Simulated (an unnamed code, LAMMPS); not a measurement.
## Relaxing glassy 40SiO2-28Al2O3-16Li2O-16SrO (mol %) (85 atoms)

How does glassy 40SiO2-28Al2O3-16Li2O-16SrO (mol %) (85 atoms) relax, and what do bonds, charges and levels look like afterwards?

Main program and level: unnamed code; Kohn-Sham DFT, revPBE, PAW (set soft_2), plane waves.

## 1. The structure

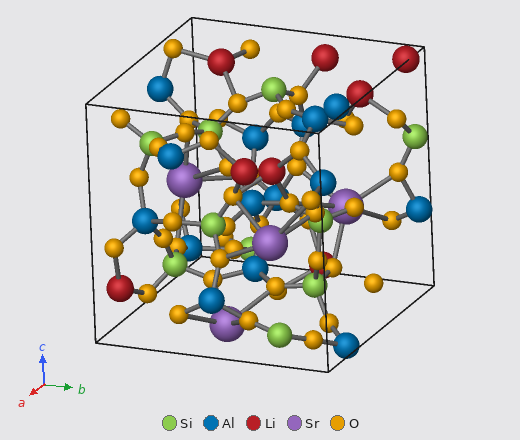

Start, viewed slightly off an axis; silicon green, aluminium blue, lithium red, strontium purple, oxygen orange. Bonds to atoms that aren't drawn are left out. Some periodic images of atoms are drawn too.

The cell holds 85 atoms: 10 Si, 14 Al, 8 Li, 4 Sr and 49 O. Cell: a = 10.327 Å, b = 10.327 Å, c = 10.327 Å, α = 90.0°, β = 90.0°, γ = 90.0°. 85 atoms (10 Si, 14 Al, 8 Li, 4 Sr, 49 O) placed at random at 2.79 g/cm³, melted at 4000 K for 10 ps at fixed volume with the Morse and Coulomb pair potential with partial charges (Pedone, Malavasi, Menziani, Cormack and Segre, J. Phys. Chem. B 110, 11780 (2006)). Quenched from 4000 K to 300 K at 6 K/ps and fixed volume, held 5 ps, then minimised at fixed cell.

Limits known from the start: The quench rate of 6 K/ps is many orders above laboratory rates, so the cell is likely richer in defects and strain than a real sample. The starting topology of bonds comes from the classical model. The Brillouin zone is sampled at Γ only, in a cell whose shortest periodic width is 10 Å.

## 2. The classical run that made the cell

A classical potential makes the cell.

This step: classical MD, Morse and Coulomb pair potential with partial charges (Pedone, Malavasi, Menziani, Cormack and Segre, J. Phys. Chem. B 110, 11780 (2006)) (LAMMPS 22 Jul 2025 - Update 4).

in.lmp reads:

```
# melt-quench of Si10Al14Li8Sr4O49
units metal
atom_style charge
boundary p p p
region box block 0 10.3272 0 10.3272 0 10.3272
create_box 5 box
mass 1 28.0850   # Si
mass 2 26.9815   # Al
mass 3 6.9400   # Li
mass 4 87.6200   # Sr
mass 5 15.9990   # O
create_atoms 1 random 10 433863 NULL overlap 1.5 maxtry 2000
create_atoms 2 random 14 433870 NULL overlap 1.5 maxtry 2000
create_atoms 3 random 8 433877 NULL overlap 1.5 maxtry 2000
create_atoms 4 random 4 433884 NULL overlap 1.5 maxtry 2000
create_atoms 5 random 49 433891 NULL overlap 1.5 maxtry 2000
pair_style hybrid/overlay pedone 5.5 coul/long 8.0
pair_coeff * * coul/long
pair_coeff 1 5 pedone 0.340554 2.006700 2.100000 1   # Si-O
pair_coeff 2 5 pedone 0.361581 1.900442 2.164818 0.9   # Al-O
pair_coeff 3 5 pedone 0.001114 3.429506 2.681360 1   # Li-O
pair_coeff 4 5 pedone 0.019623 1.886000 3.328330 3   # Sr-O
pair_coeff 5 5 pedone 0.042395 1.379316 3.618701 22   # O-O
set type 1 charge 2.4
set type 2 charge 1.8
set type 3 charge 0.6
set type 4 charge 1.2
set type 5 charge -1.2
kspace_style pppm 1.0e-4
neigh_modify delay 0 every 1 check yes
thermo_style custom step time temp pe press density
thermo_modify norm yes
timestep 0.002
thermo 100
# [... 18 lines left out ...]
thermo 1250
fix md all nvt temp 300 300 0.2
run 2500 post no
unfix md
thermo 100
min_style cg
minimize 0 1e-3 2000 20000
write_dump all custom glass.dump id type xs ys zs modify sort id
```

Run with:

```console
lmp -in in.lmp -log none -nocite
```

Numbers of over 12 decimals in the logs are rounded to 6 here.

What it wrote:

```text
LAMMPS (22 Jul 2025 - Update 4)
Created orthogonal box = (0 0 0) to (10.3272 10.3272 10.3272)
Created 10 atoms
Created 14 atoms
Created 8 atoms
Created 4 atoms
Created 49 atoms
PPPM initialization ...
  G vector (1/distance) = 0.38732042
  grid = 12 12 12
  estimated relative force accuracy = 4.0234882e-05
   Step          Time           Temp          PotEng         Press         Density
         0   0              0             -3.7640816      589653.11      2.7869592
        70   0.14           0             -12.859161     -27648.74       2.7869592
70 steps with 85 atoms
Minimization stats:
  Stopping criterion = energy tolerance
  Energy initial, next-to-last, final =
     -3.76408158574034  -12.8580105369914  -12.8591608569946
  Force two-norm initial, final = 251.01535 2.5797546
  Iterations, force evaluations = 70 83
   Step          Time           Temp          PotEng         Press         Density
         0   0              4000          -12.859161      14469.989      2.7869592
       500   1              1680.6659     -12.732781     -9815.404       2.7869592
      1000   2              1720.0385     -12.739112     -15279.469      2.7869592
1000 steps with 85 atoms
[... 3 lines left out ...]
      2499   4.998          3701.1279     -12.406171      55416.042      2.7869592
      3332   6.664          4384.3398     -12.477869      32046.335      2.7869592
      4165   8.33           4033.8931     -12.389442      30994.635      2.7869592
      4998   9.996          3944.3153     -12.454413      51.007217      2.7869592
      5831   11.662         4046.9012     -12.408058      41599.752      2.7869592
[... 1 line left out ...]
5000 steps with 85 atoms
   Step          Time           Temp          PotEng         Press         Density
[... 12 lines left out ...]
308333 steps with 85 atoms
   Step          Time           Temp          PotEng         Press         Density
[... 2 lines left out ...]
    316250   632.5          318.56628     -13.052743     -35303.038      2.7869592
    316833   633.666        289.13227     -13.04614      -33977.763      2.7869592
2500 steps with 85 atoms
   Step          Time           Temp          PotEng         Press         Density
    316833   633.666        289.13227     -13.04614      -33977.763      2.7869592
    316858   633.716        289.13227     -13.091866     -40493.304      2.7869592
25 steps with 85 atoms
Minimization stats:
  Stopping criterion = linesearch alpha is zero
  Energy initial, next-to-last, final =
     -13.0461400555644  -13.0918659400091  -13.0918659400091
  Force two-norm initial, final = 12.069315 0.32537144
  Iterations, force evaluations = 25 81
```

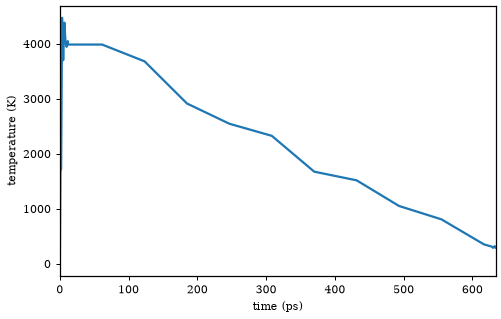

Temperature, plotted against time.

## 3. Single point at the start

A single point comes first, to see the forces before anything moves.

input.yaml reads:

```yaml
crystal:
  lattice:
    - [10.3272, 0.0, 0.0]
    - [0.0, 10.3272, 0.0]
    - [0.0, 0.0, 10.3272]
  atoms:
    - { symbol: Si, position: [0.805, 0.4368, 0.477] }
    - { symbol: Si, position: [0.54082, 0.74044, 0.16681] }
    - { symbol: Si, position: [0.96156, 0.77857, 0.11463] }
    - { symbol: Si, position: [0.45787, 0.27607, 0.7234] }
    - { symbol: Si, position: [0.57525, 0.79279, 0.45702] }
    - { symbol: Si, position: [0.06411, 0.97462, 0.64485] }
    - { symbol: Si, position: [0.59178, 0.16418, 0.20157] }
    - { symbol: Si, position: [0.07155, 0.24877, 0.08645] }
    - { symbol: Si, position: [0.73442, 0.15294, 0.7578] }
    - { symbol: Si, position: [0.36277, 0.51343, 0.89304] }
    - { symbol: Al, position: [0.32431, 0.00452, 0.81929] }
    - { symbol: Al, position: [0.46612, 0.45004, 0.17275] }
    - { symbol: Al, position: [0.04258, 0.27406, 0.54588] }
    - { symbol: Al, position: [0.50958, 0.46945, 0.46638] }
    - { symbol: Al, position: [0.05724, 0.97588, 0.33777] }
    - { symbol: Al, position: [0.1488, 0.53997, 0.67178] }
    - { symbol: Al, position: [0.99392, 0.50531, 0.2377] }
    - { symbol: Al, position: [0.7568, 0.89637, 0.69309] }
    - { symbol: Al, position: [0.97993, 0.34809, 0.81675] }
    - { symbol: Al, position: [0.23712, 0.447, 0.3862] }
    - { symbol: Al, position: [0.79164, 0.13723, 0.45222] }
    - { symbol: Al, position: [0.71077, 0.94598, 0.00064] }
    - { symbol: Al, position: [0.29365, 0.08779, 0.15222] }
    - { symbol: Al, position: [0.54138, 0.77127, 0.86689] }
    - { symbol: Li, position: [0.85716, 0.04821, 0.18283] }
    - { symbol: Li, position: [0.6453, 0.62428, 0.66732] }
    - { symbol: Li, position: [0.2777, 0.25068, 0.94503] }
    - { symbol: Li, position: [0.06309, 0.59902, 0.92791] }
    - { symbol: Li, position: [0.12346, 0.77186, 0.82012] }
    - { symbol: Li, position: [0.10968, 0.97008, 0.98438] }
    - { symbol: Li, position: [0.87537, 0.61336, 0.74743] }
    - { symbol: Li, position: [0.24643, 0.63923, 0.13094] }
    - { symbol: Sr, position: [0.92071, 0.73417, 0.47988] }
    - { symbol: Sr, position: [0.75643, 0.45765, 0.04754] }
    - { symbol: Sr, position: [0.26434, 0.75836, 0.39747] }
    - { symbol: Sr, position: [0.35329, 0.10756, 0.46143] }
    - { symbol: O, position: [0.22972, 0.55527, 0.82577] }
    - { symbol: O, position: [0.15226, 0.54374, 0.27529] }
    - { symbol: O, position: [0.21887, 0.24422, 0.13895] }
    - { symbol: O, position: [0.04728, 0.66769, 0.67569] }
    - { symbol: O, position: [0.39849, 0.37216, 0.8312] }
    - { symbol: O, position: [0.98437, 0.35737, 0.1577] }
    - { symbol: O, position: [0.57329, 0.58665, 0.15422] }
    - { symbol: O, position: [0.00807, 0.83288, 0.25588] }
    - { symbol: O, position: [0.10174, 0.91404, 0.50182] }
    - { symbol: O, position: [0.06314, 0.38918, 0.67107] }
    - { symbol: O, position: [0.56792, 0.31312, 0.14827] }
    - { symbol: O, position: [0.69041, 0.76939, 0.7871] }
    - { symbol: O, position: [0.67574, 0.07929, 0.09933] }
    - { symbol: O, position: [0.15867, 0.30756, 0.43172] }
    - { symbol: O, position: [0.2056, 0.01477, 0.27637] }
    - { symbol: O, position: [0.01459, 0.10703, 0.09638] }
    - { symbol: O, position: [0.23943, 0.54084, 0.52986] }
    - { symbol: O, position: [0.66419, 0.42452, 0.4186] }
    - { symbol: O, position: [0.58793, 0.81727, 0.03426] }
    - { symbol: O, position: [0.0766, 0.7753, 0.01084] }
    - { symbol: O, position: [0.79007, 0.52042, 0.60305] }
    - { symbol: O, position: [0.44237, 0.89005, 0.81679] }
    - { symbol: O, position: [0.47443, 0.61714, 0.86342] }
    - { symbol: O, position: [0.29214, 0.05248, 0.9826] }
    - { symbol: O, position: [0.08643, 0.288, 0.93418] }
    - { symbol: O, position: [0.9238, 0.6288, 0.14324] }
    - { symbol: O, position: [0.70145, 0.83061, 0.53943] }
    - { symbol: O, position: [0.9159, 0.05671, 0.374] }
    - { symbol: O, position: [0.72261, 0.01638, 0.84032] }
    - { symbol: O, position: [0.73875, 0.0935, 0.61028] }
    - { symbol: O, position: [0.06065, 0.12629, 0.61492] }
    - { symbol: O, position: [0.35602, 0.49067, 0.04683] }
    - { symbol: O, position: [0.66905, 0.15449, 0.33723] }
    - { symbol: O, position: [0.53213, 0.64083, 0.49512] }
    - { symbol: O, position: [0.90552, 0.50728, 0.38094] }
    - { symbol: O, position: [0.37171, 0.14589, 0.7237] }
    - { symbol: O, position: [0.60267, 0.23518, 0.76563] }
    - { symbol: O, position: [0.45834, 0.88528, 0.48045] }
    - { symbol: O, position: [0.85383, 0.2375, 0.79561] }
    - { symbol: O, position: [0.46306, 0.35135, 0.58635] }
    - { symbol: O, position: [0.40192, 0.44615, 0.33214] }
    - { symbol: O, position: [0.17227, 0.94905, 0.7547] }
    - { symbol: O, position: [0.92113, 0.48884, 0.87947] }
    - { symbol: O, position: [0.92332, 0.9202, 0.68254] }
    - { symbol: O, position: [0.87188, 0.29309, 0.49682] }
    - { symbol: O, position: [0.44881, 0.10725, 0.21484] }
    - { symbol: O, position: [0.39031, 0.74897, 0.18646] }
    - { symbol: O, position: [0.84503, 0.86741, 0.06377] }
    - { symbol: O, position: [0.60902, 0.78935, 0.30062] }
kpoints:
  mp_grid: { grid: [1, 1, 1] }
hamiltonian:
  xc: revpbe
scf:
  occupations: { method: fixed }
output:
  forces: true
```

Run with:

```console
dft run input.yaml --threads 4 --pin off --max-ram 8192MiB --backend cpu --events-out ev --progress --plain --runs-dir out
```

What it wrote:

```text
Engine: dft, x86_64-unknown-linux-gnu
Pseudopotentials: kind: paw
Pseudopotential: Si, paw, valence charge 4, recommended cutoff 420 eV (normal), Si.paw
Pseudopotential: Al, paw, valence charge 3, recommended cutoff 420 eV (normal), Al.paw
Pseudopotential: Li, paw, valence charge 3, recommended cutoff 420 eV (normal), Li.paw
Pseudopotential: Sr, paw, valence charge 10, recommended cutoff 420 eV (normal), Sr.paw
Pseudopotential: O, paw, valence charge 6, recommended cutoff 420 eV (normal), O.paw
[... 5 lines on functional and potentials left out ...]
Crystal: 85 atoms, lattice volume = 1101.407 Å³
Basis set: ecut = 420 eV, 21559 PW (Γ), exchange–correlation on 144×144×144 points (8 copies of the dense FFT grid, shifted against one another)
Bands: 305, of which v1, the nominal top of the filled ones, is band 220 counted from 1 (219 counted from 0)
Symmetry: 1 space group operations
Space group: P1 (ITA 1), of the structure as read, at distance tolerance 1.0e-4 Å
k-points: 1
[... 15 lines on functional and potentials left out ...]
Initial density: superposition of atomic densities (neutral atoms: chi_scale 0, normalization atom), corrected by the library's trained network
Initial wavefunctions: pseudopotential atomic-orbital guess
Functional: x = revpbe(κ = 1.245, μ = 0.219515), c = pbe(β = 0.066725)
SCF iter   1: F=—  HF=-57749.727126 eV  |F-HF|=—  |Δ(HF+E_count)|=         —  Δρ=3.71e-3  dr2=1.78e-1  ethr=1.77e-3  ⟨swp⟩=6.0  Hψ=1073  notcnv=0  defer=83
preconditioner: auto → Resta (q_TF=auto, 2.341 Å⁻¹)  ε∞=3.1  [insulator: Δε(μ)=3.803 eV  Ē_g=15.856 eV  n_scr=250 (ndim 8)  ℏωp=22.8 eV  f_vac=0.098  ε∞_Penn≈3.1]
SCF iter   2: F=—  HF=-57749.717826 eV  |F-HF|=—  |Δ(HF+E_count)|=   9.30e-3  Δρ=1.87e-3  dr2=2.54e-2  ethr=4.04e-5  ⟨swp⟩=4.0  Hψ=460  notcnv=0  defer=83
SCF iter   3: F=—  HF=-57749.722293 eV  |F-HF|=—  |Δ(HF+E_count)|=   4.47e-3  Δρ=7.96e-4  dr2=8.51e-3  ethr=5.77e-6  ⟨swp⟩=3.0  Hψ=375  notcnv=0  defer=64
automatic band count: iteration 3 solves 286 bands in place of 305: the levels show a gap, and the empty bands left out lie too high to hold charge; the band table lists the bands solved (type scf.n_extra_bands for more)
SCF iter   4: F=—  HF=-57749.725079 eV  |F-HF|=—  |Δ(HF+E_count)|=   2.79e-3  Δρ=2.42e-4  dr2=6.37e-4  ethr=1.94e-6  ⟨swp⟩=3.0  Hψ=393  notcnv=0  defer=64
SCF iter   5: F=—  HF=-57749.725413 eV  |F-HF|=—  |Δ(HF+E_count)|=   3.35e-4  Δρ=1.22e-4  dr2=1.60e-4  ethr=1.45e-7  ⟨swp⟩=2.0  Hψ=405  notcnv=0  defer=64
SCF iter   6: F=—  HF=-57749.725571 eV  |F-HF|=—  |Δ(HF+E_count)|=   1.58e-4  Δρ=3.48e-5  dr2=1.57e-5  ethr=3.63e-8  ⟨swp⟩=2.0  Hψ=392  notcnv=0  defer=64
SCF iter   7: F=—  HF=-57749.727087 eV  |F-HF|=—  |Δ(HF+E_count)|=   1.52e-3  Δρ=1.96e-5  dr2=3.76e-6  ethr=3.57e-9  ⟨swp⟩=2.0  Hψ=506  notcnv=0  defer=64
SCF iter   8: F=—  HF=-57749.727090 eV  |F-HF|=—  |Δ(HF+E_count)|=   3.39e-6  Δρ=7.52e-6  dr2=5.74e-7  ethr=8.55e-10  ⟨swp⟩=2.0  Hψ=436  notcnv=0  defer=64
SCF iter   9: F=-57749.727092 eV  HF=-57749.727091 eV  |F-HF|=8.92e-8  |Δ(HF+E_count)|=   1.02e-6  Δρ=2.81e-6  dr2=8.21e-8  ethr=2.27e-11  ⟨swp⟩=5.0  Hψ=955  notcnv=0
SCF 1 converged in 9 iterations: F = -57749.727092 eV  dr2 = 8.21e-8
  greatest PAW one-centre occupation: 1.000 electrons in one spin orbital (limit 2), on the Li atom at site 30 (counted from 0), in its partial waves of l = 0
SCF converged after 9 iterations
Free energy (F): -57749.727092 eV
Harris-Foulkes:  -57749.727091 eV  (|F-HF|=8.92e-8)
Internal energy: -57749.727092 eV  (E = F + TS)
E sigma→0 (E₀):  -57749.727092 eV
Fermi energy:    4.271106 eV
--- Per-component energies (eV) ---
  E_band       = -2227.756354
  E_kinetic    = 10724.345225
  E_local      = -26982.350034  (includes V_loc(G=0)·N_el)
  E_nonlocal   = 3236.652173
  E_hartree    = 9616.110125
  E_xc         = -5582.799019
  E_vxc        = -6329.527970  (∫ρ·V_xc dr)
  E_paw        = -30522.056563  (= ΣΔE_a)
  E_vpaw       = -2109.219654  (= ΣTr[D̂ρ^β])
  E_aug_tail   = 0.123680  (compensation charges beyond the density's cutoff)
  E_ewald      = -18238.411820
  E_core_change = -1.340857  (= ΣΔE_core)
  E_smearing   = -0.000000  (= −TS)
  E_closure    = 0.000000  (closes the sum)
  Σ components = -57749.727092   (vs F -57749.727092, Δ=0.00e0)
--- Forces (eV/Å), atoms counted from 1 ---
  atom   1  Si    -0.47125867     0.28288026     0.20189589
  atom   2  Si    -0.60478833    -0.54721946     1.29750739
  atom   3  Si     0.10635045    -0.13363097     0.29424136
  atom   4  Si     0.51808984     0.13051683    -0.61383577
  atom   5  Si    -0.66018464    -1.63610557    -0.98172539
  atom   6  Si    -0.45447789     0.92490832    -0.78747415
  atom   7  Si     0.27776514     0.12160738    -0.01478277
  atom   8  Si    -0.07490167    -0.33254394    -0.35785137
  atom   9  Si    -0.27752025     0.34126615    -0.71010439
  atom  10  Si     0.97244777     0.21735562    -0.36786221
  atom  11  Al     0.63286268     0.47256339     0.57957847
  atom  12  Al     0.43178579     0.36911865    -0.39852586
  atom  13  Al     0.00282694     0.67899509    -0.43037740
  atom  14  Al     0.79001335     0.53971581     0.71048848
[...]
atom  84  O     -0.61023712     0.74625744    -0.23050487
  atom  85  O      1.64145912     0.59010999    -0.21985951
  max |Σ_I F_I| component: 8.09e-5 eV/Å
```

It took 7.3 s on 4 threads of Intel Xeon Platinum 8375C at 2.90GHz (Ice Lake), shared host; peak memory 1.4 GiB.

The run gave:

- free energy: -57749.7271 eV
- free energy per atom: -679.4086 eV/atom
- SCF cycles: 9
- r.m.s. force component: 0.7509 eV/Å
- longest force: 2.989 eV/Å
- Fermi energy: 4.271 eV

The r.m.s. force component of 0.75 eV/Å sets the starting point.

Neighbours are counted within 2.19 Å (O-Al), 2.08 Å (O-Si), 2.33 Å (O-Li), 3.27 Å (O-Sr).

Length of the force by element and coordination:

| element | coordination | atoms | mean length of the force (eV/Å) | spread | least | most |
| --- | --- | --- | --- | --- | --- | --- |
| Al | all | 14 | 0.952 | 0.312 | 0.515 | 1.58 |
| Li | all | 8 | 0.596 | 0.186 | 0.369 | 0.933 |
| Li | 3 | 6 | 0.654 | 0.178 | 0.398 | 0.933 |
| Li | 4 | 2 | 0.424 | 0.0552 | 0.369 | 0.479 |
| O | all | 49 | 1.39 | 0.606 | 0.313 | 2.99 |
| O | 2 | 9 | 1.09 | 0.492 | 0.515 | 2.00 |
| O | 3 | 30 | 1.40 | 0.588 | 0.313 | 2.99 |
| O | 4 | 10 | 1.64 | 0.637 | 0.564 | 2.94 |
| Si | all | 10 | 0.928 | 0.526 | 0.304 | 2.02 |
| Sr | all | 4 | 0.668 | 0.295 | 0.274 | 1.10 |
| Sr | 5 | 1 | 0.681 | 0 | 0.681 | 0.681 |
| Sr | 6 | 1 | 0.274 | 0 | 0.274 | 0.274 |
| Sr | 7 | 1 | 0.616 | 0 | 0.616 | 0.616 |
| Sr | 8 | 1 | 1.10 | 0 | 1.10 | 1.10 |

(Continued in part 2 of 3.)

[Logs are printed without paths, hosts, clocks, repeated set-up lines and the standing remarks that a program may print on its own settings, such as how far it seeks lower states.]

[Hosts, paths, dates, database ids (printed as entryN), source tags and the programs' standing remarks are cut or masked in the printed files.]
